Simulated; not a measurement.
# K2MoO4 (C2/m): H_O, q = −1, part 2 of 2

One charge state (−1) of a hydrogen on a lattice site in K2MoO4 (C2/m), run in a cell of 56 host atoms with 1 O taken out and 1 H put in.

Plane-wave PAW DFT, PBEsol; relaxation and single points of a defect supercell at fixed charge in a uniform background.

So far: Set-up; Relaxation, PBEsol.

**3. Single point**

Level of this step: plane-wave PAW DFT, PBEsol; single point of a charged defect supercell on the structure relaxed with PBEsol.

The relaxed structure is kept and the sampling changed to a 2×2×2 shifted mesh. This run also reports how far each state near the gap is spread, and the spin density at the nuclei.

The sampling is now a 2×2×2 shifted mesh.

File qm1_M2.point/input.yaml:

```yaml
crystal:
  checkpoint: "../qm1_M2.relax.run"
  host: checkpoint
total_charge: -1
basis:
  ecutwfc: 420
  xc_grid: 2
hamiltonian:
  xc: pbesol
kpoints:
  mp_grid: { grid: [2, 2, 2], shift: [0.5, 0.5, 0.5] }
magnetization:
  spin_polarized: true
  initial_magnetization: 2
  spin_locking: { lock_magnetization: hard }
scf:
  occupations: { method: fermi_dirac, width: 0.01 }
  max_iter: 60
output:
  forces: true
  eigenvalues: true
  charged_corrections:
    epsilon: [2.71, 2.75, 2.72]
    static_epsilon: [[6.43, 0.0, -0.24], [0.0, 13.84, 0.0], [-0.24, 0.0, 5.46]]
    defect_position: [0.346946, 0.727723, 0.414362]
  eigenstates: { localisation: true }
  populations: true
  efg: {}
  band_densities: [{ bands: [v1, v1] }, { bands: [c1, c1] }]
  write_density: true
  write_potential: true
  volumetric_format: npy
  elf: true
checkpoint:
  read: "../qm1_M2.relax.run"
  write: "../qm1_M2.point.run"
  compress: false
  write_wavefunctions: false
  write_every: 100000
```

On the command line:

```console
dft run input.yaml --threads 4 --pin off --max-ram 7536MiB --backend cpu --events-out ev --progress --plain --runs-dir out
```

Numbers of over 12 decimals in the logs are rounded to 6 here.

The log of the run:

```text
[...]
crystal.checkpoint: the structure is that of <dir>, a `relax` run, at its step 14: its result, under pbesol at a charge of -1 e; 56 atoms read, 0 with a starting moment; crystal.structure_sha256 for this input is
Mo: output.efg is read without spin–orbit coupling, which moves field gradients at and beside such atoms by some per cent and up to a factor of two; PAW files take it under magnetization.noncollinear and magnetization.spin_orbit
[...]
Crystal: 56 atoms, lattice volume = 1005.578 Å³
Basis set: ecut = 420 eV, 19613 PW (Γ), exchange–correlation on 144×160×192 points (8 copies of the dense FFT grid, shifted against one another)
Bands: 279, of which v1, the nominal top of the filled ones, is band 222 counted from 1 (221 counted from 0)
Symmetry: 1 space group operations
[...]
k-points: 4 of 8 (time reversal used)
[...]
Stability of the state it starts from, as read at its close in the collinear treatment: not read negative (Ritz values of 1 − χ₀K, real part plus size of imaginary part, from 0.98 to 1.0, by its mixing steps under no symmetry); [...]
Starting moments: Σ|m| = 2 μB on 56 of 56 sites; this step starts from the density that it was given
[...]
iter 1 solved again at ethr=3.07e-6 eV; its pass at ethr=3.10e-3 eV (dr2=1.36e-2 eV) is discarded
SCF iter   1: F=—  HF=-80866.108444 eV  |F-HF|=—  |Δ(HF+E_count)|=         —  Δρ=8.55e-4 (↑8.55e-4 ↓5.02e-5)  dr2=1.50e-2  dr2_m=1.68e-3  M=2.000 μB ∫|m|=2.078 μB  β_m=0.30  ethr=3.07e-6  ⟨swp⟩=4.2  Hψ=13338  notcnv=0
[...]
spin=Collinear: Kerker preconditioning applied to the charge; magnetization (m = ρ↑ − ρ↓) channel mixes plain (no charge-response kernel on spin).
SCF iter   2: F=—  HF=-80866.108414 eV  |F-HF|=—  |Δ(HF+E_count)|=   3.05e-5  Δρ=8.57e-4 (↑8.57e-4 ↓8.52e-5)  dr2=1.68e-2  dr2_m=1.64e-3  M=2.000 μB ∫|m|=2.078 μB  β_m=0.25  ethr=3.07e-6  ⟨swp⟩=2.0  Hψ=2430  notcnv=0
[...]
SCF iter  15: F=-80866.108172 eV  HF=-80866.108172 eV  |F-HF|=2.47e-8  |Δ(HF+E_count)|=   1.33e-8  Δρ=6.75e-7 (↑6.75e-7 ↓4.92e-7)  dr2=3.50e-8  dr2_m=4.72e-10  M=2.000 μB ∫|m|=2.077 μB  ethr=2.25e-11  ⟨swp⟩=6.0  Hψ=10626  notcnv=0
SCF 1 converged in 15 iterations: F = -80866.108172 eV  dr2 = 3.50e-8
[...]
SCF converged after 15 iterations
[...]
Magnetization: 2.0000 μB (223.0000 up, 221.0000 down)
Absolute magnetization: 2.0835 μB (∫|ρ↑−ρ↓|, with the PAW one-centre terms)
[...]
Per-site moments (μB) at R_I (Å): [(0.000476558, 1.101030), (0.000507873, 1.108197), (0.00135839, 1.087786), [... 53 left out ...]
Free energy (F): -80866.108172 eV
[...]
Internal energy: -80866.100916 eV  (E = F + TS)
E sigma→0 (E₀):  -80866.104544 eV
Entropy (-TS):   -0.007256 eV (-0.130 meV/atom)
Fermi energy:    7.810746 (↑ 7.811063, ↓ 5.936781) eV
[...]
--- Forces (eV/Å), atoms counted from 1 ---
  atom   1  K     -0.00143531     0.00231508     0.00075007
  atom   2  K     -0.00776506     0.00657821    -0.00104696
  [... 2 atoms left out ...]
  atom   5  K      0.00646168    -0.00018015     0.00883398
  [... 3 atoms left out ...]
  atom   9  K     -0.00578924    -0.01163671     0.00324415
  [... 4 atoms left out ...]
  atom  14  K      0.00664626     0.00853928    -0.01059203
  [... 8 atoms left out ...]
  atom  23  Mo     0.01950384    -0.02178902    -0.01381981
  [... 5 atoms left out ...]
  atom  29  H     -0.00738489    -0.00858539    -0.00552460
  [... 3 atoms left out ...]
  atom  33  O     -0.00889093     0.00035836     0.00245379
  [... 2 atoms left out ...]
  atom  36  O     -0.02660525     0.01603776    -0.00963882
  [... 6 atoms left out ...]
  atom  43  O     -0.01008194     0.01236817     0.02784024
  [... 11 atoms left out ...]
  atom  55  O      0.00550560     0.00049649     0.00483401
  [... 1 atom left out ...]
  max |Σ_I F_I| component: 2.31e-5 eV/Å
--- PAW observables at the nuclei: V_zz in 10²¹ V/m², potentials from the cell's mean, atoms counted from 1 ---
  atom   1  K  V_zz =    +1.692863   η = 0.7874   by run symmetry: allowed
            electrostatic potential = -2064.856447 V   contact ρ = 34665.229479 e/Å³   contact ρ_s (e/Å³): all electrons +0.046705, valence +0.046098
  [... 6 lines on atoms farther from the defect left out ...]
  atom   5  K  V_zz =    -1.199622   η = 0.5181   by run symmetry: allowed
[...]
atom   9  K  V_zz =    +0.928783   η = 0.9294   by run symmetry: allowed
[...]
atom  14  K  V_zz =    +1.996159   η = 0.8388   by run symmetry: allowed
[...]
atom  23  Mo V_zz =    +8.316651   η = 0.3082   by run symmetry: allowed
[...]
atom  29  H  V_zz =    +0.929944   η = 0.0350   by run symmetry: allowed
[...]
atom  33  O  V_zz =    -1.262106   η = 0.8900   by run symmetry: allowed
[...]
atom  36  O  V_zz =    +1.474282   η = 0.9129   by run symmetry: allowed
[...]
atom  43  O  V_zz =    -1.550207   η = 0.0345   by run symmetry: allowed
[...]
atom  55  O  V_zz =    -1.261446   η = 0.4669   by run symmetry: allowed
[...]
--- Charged-cell corrections in eV (Makov–Payne, q = -1.000 e, ε = [2.710, 2.750, 2.720] of the electrons, [[6.430, 0.000, -0.240], [0.000, 13.840, 0.000], [-0.240, 0.000, 5.460]] with the ions) ---
[...]
F Makov-Payne    = n/a  (the rows are of the electrons' constant alone; dft place-levels tells what screens the charge)
[...]
--- Band table (eV; the first three rows and the last of 8) ---
[...]
[... further k-points left out ...]
--- Löwdin populations: 56 sites ---
  site symbol       q [e]    m [muB]
     0      K      8.1959     0.0033
     1      K      8.1955     0.0030
  [... 2 atoms left out ...]
     4      K      8.2058     0.0018
  [... 3 atoms left out ...]
     8      K      8.2043     0.0009
  [... 4 atoms left out ...]
    13      K      8.2094     0.0077
  [... 8 atoms left out ...]
    22     Mo     12.9877     1.1510
  [... 5 atoms left out ...]
    28      H      1.2637    -0.0146
  [... 3 atoms left out ...]
    32      O      6.7200     0.0010
  [... 2 atoms left out ...]
    35      O      6.8182     0.0998
  [... 6 atoms left out ...]
    42      O      6.8139     0.1098
  [... 11 atoms left out ...]
    54      O      6.8134     0.1127
  [... 1 atom left out ...]
  spilling = 0.006146 (of n_electrons = 444.000000)
--- Band densities, each state counted as filled ---
  window                                       electrons  max residual (eV)  cut levels
  bands: [v1, v1]                    1.000000 + 1.000000             6.9e-6           0
  bands: [c1, c1]                    1.000000 + 1.000000             6.3e-6           0
```

Elapsed: 3.7 min, on 4 threads of Arm Neoverse V2, shared host; peak memory 5.5 GiB; 14 min of CPU time.

Under PBEsol at a 2×2×2 shifted mesh the largest force component on this structure is 0.03 eV/Å.

States next to the filling edge at the first k-point, on the run's own zero (eigenstates.tsv). The participation number counts the atoms that a state is spread over, of 56; bands count from 0.

```tsv
spin	band	energy (eV)	occupation	participation	largest share on	share
down	215	3.272	1.00	13.9	H29	0.15
down	216	3.293	1.00	17.5	O32	0.10
down	217	3.509	1.00	6.0	O43	0.24
down	218	3.749	1.00	4.2	O36	0.31
down	219	3.836	1.00	4.4	O43	0.29
down	220	4.003	1.00	3.5	O55	0.35
down	221	7.863	0.00	20.3	Mo19	0.09
down	222	7.980	0.00	15.6	Mo21	0.16
down	223	7.993	0.00	16.0	Mo24	0.16
down	224	8.013	0.00	15.2	Mo19	0.14
down	225	8.033	0.00	13.6	Mo22	0.21
up	217	3.314	1.00	19.3	O36	0.12
up	218	3.648	1.00	4.3	O43	0.31
up	219	3.732	1.00	4.5	O43	0.31
up	220	3.941	1.00	3.5	O55	0.34
up	221	7.402	1.00	3.6	Mo23	0.48
up	222	7.796	0.82	11.2	Mo23	0.25
up	223	7.825	0.20	14.5	Mo23	0.20
up	224	7.937	0.00	12.1	Mo21	0.21
up	225	7.969	0.00	17.4	Mo21	0.13
up	226	7.976	0.00	14.2	Mo19	0.17
up	227	7.998	0.00	15.0	Mo17	0.18
```

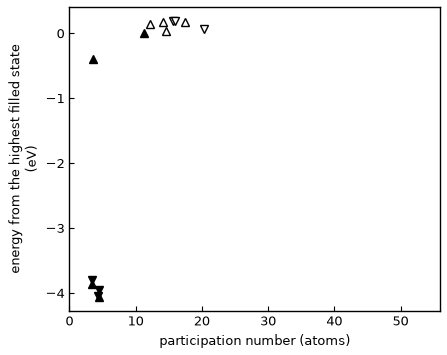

States next to the filling edge at the first k-point: energy against spread. Filled marks are occupied, open marks empty; triangles up and down are the spins.

Löwdin populations of the atoms near the centre, and their excess over far atoms of the same element, which can also hold differences between inequivalent host sites (the log counts sites from 0):

```tsv
atom	distance from the centre (Å)	electrons	excess
H29	0.18	1.264	-
Mo23	1.83	12.988	0.508
K9	2.72	8.204	0.009
O55	2.76	6.813	0.097
O43	2.79	6.814	0.098
K1	2.83	8.196	0.001
K5	2.86	8.206	0.010
K14	2.91	8.209	0.014
```

The largest moments in the atoms' spheres: Mo23 0.48, O55 0.08, O43 0.08, O36 0.06, Mo20 0.03, Mo19 0.03 μB.

Contact couplings A = (2/3) μ0 ge μB gN μN ρs / (2S h), for each element's most abundant magnetic isotope:

```tsv
atom	isotope	distance from the centre (Å)	contact spin density (e/Å³)	A (MHz)
H29	1H	0.18	-0.0478	-15.8
Mo23	95Mo	1.83	0.176	-3.8
Mo20	95Mo	4.11	-0.110	2.4
O25	17O	3.18	0.0478	-2.1
Mo21	95Mo	6.35	-0.0953	2.1
Mo19	95Mo	5.82	-0.0910	2.0
K14	39K	2.91	0.126	1.9
Mo17	95Mo	5.01	-0.0818	1.8
O55	17O	2.76	0.0369	-1.7
O43	17O	2.79	0.0348	-1.6
```

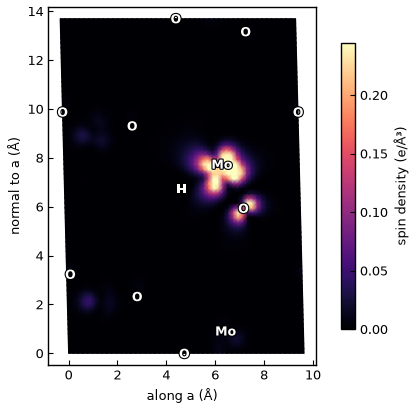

Spin density in the ac plane at fractional y = 0.728, through the centre, with atoms of Mo and H and O within 0.45 Å of it.

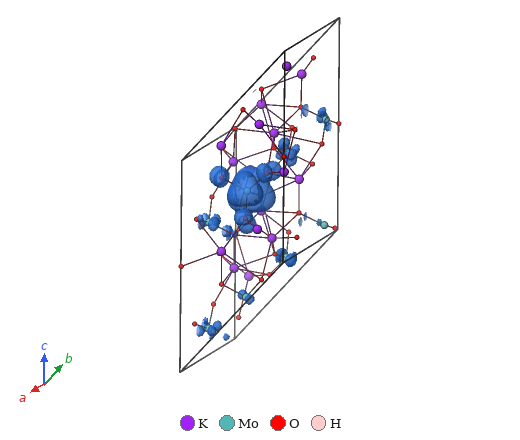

Surface of spin density = 0.014 e/Å³, which holds about 70 % of the integral of its size. Bonds to atoms that aren't drawn are left out. H lies hidden behind other atoms in this view.

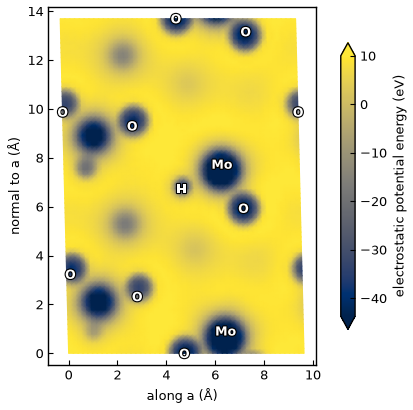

Electrostatic potential energy in the ac plane at fractional y = 0.728, through the centre, with atoms of Mo and H and O within 0.45 Å of it. With pseudopotentials it is smooth inside the atoms' cores, unlike the true potential.

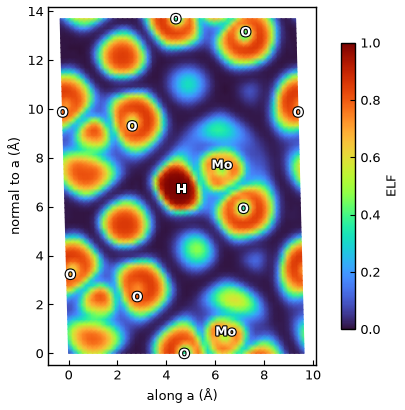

ELF in the ac plane at fractional y = 0.728, through the centre, with atoms of Mo and H and O within 0.45 Å of it. It is the smooth field of the valence electrons, not physical close to the nuclei.

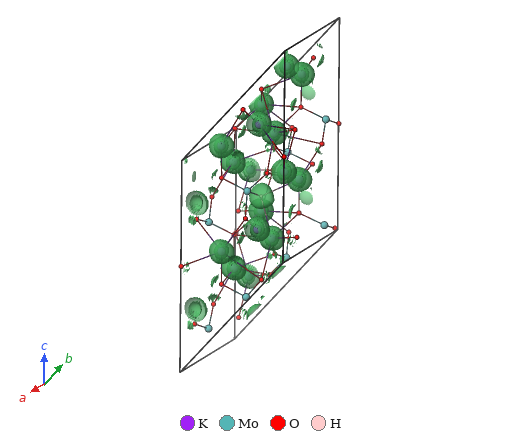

Surface of ELF = 0.85. Bonds to atoms that aren't drawn are left out. H lies hidden behind other atoms in this view.

From the caveats of place-levels on the PBEsol run of this state at a 2×2×2 shifted mesh, each cut to its opening words:

- charge −1 (2 μB): it parts from the run at its places by a charge that spreads by about 1.5 Å along one vector (1.3 Å or more is wide), by its potential at epsilon [2.71, 2.75, [...]
- charge −1 (2 μB): its displacements don't fall off away from the defect: farther atoms stand 0.08 Å off the host's places

**4. Outcome**

| Item | Value |
| --- | --- |
| charge | −1 |
| total moment | 2.00 μB, locked in the input |
| energy over the lowest state of this charge, uncorrected | 0.14 eV |
| energy gained in the first finished relaxation of this state as set up | 1.77 eV, from the randomly displaced start |
| largest displacement from the ideal sites | 0.29 Å |
| neighbours of H29 | Mo 1.75, K 2.65, O 2.66, O 2.67, K 2.75, K 2.94, O 2.98 Å |
| move of H29 off its site | 0.18 Å |
| states at the filling edge | filled in part |

In words: At charge −1 the cell relaxes by 1.77 eV from its start (a figure that depends in part on that start) in its first finished relaxation; after the last one (PBEsol) atoms stand up to 0.29 Å from the ideal sites. place-levels (PBEsol) holds charge −1 at 0 μB (lowest) and 2 μB (0.08 eV over the lowest), and puts (0/−1) at 4.38 eV above the valence top, with a gap of 4.33 eV. Another run of this charge, with another spin or start, lies 0.14 eV lower under PBEsol at a 2×2×2 shifted mesh, a margin that sampling or further relaxation can turn. The energy fell by 1.769 eV from the randomly displaced start; against the sites as typed, O43 ends farthest off, by 0.29 Å, once the mean shift is taken out. Under PBEsol at a 2×2×2 shifted mesh, some levels at the filling edge are filled in part, under a smearing of 0.01 eV. What this leaves open: PBEsol makes the gap too small and tends to spread out bound carriers.

[Logs are printed without paths, hosts, clocks, repeated set-up lines and the standing remarks that a program may print on its own settings, such as how far it seeks lower states.]

[Hosts, paths, dates, database ids (printed as entryN), source tags and the programs' standing remarks are cut or masked in the printed files.]

[A defect's name tells the site on which it was built; relaxed atoms can leave that site.]

[For some hosts the program warned that the k-mesh of the response run may be too coarse for force constants and the static dielectric constant; such warnings are not shown here.]
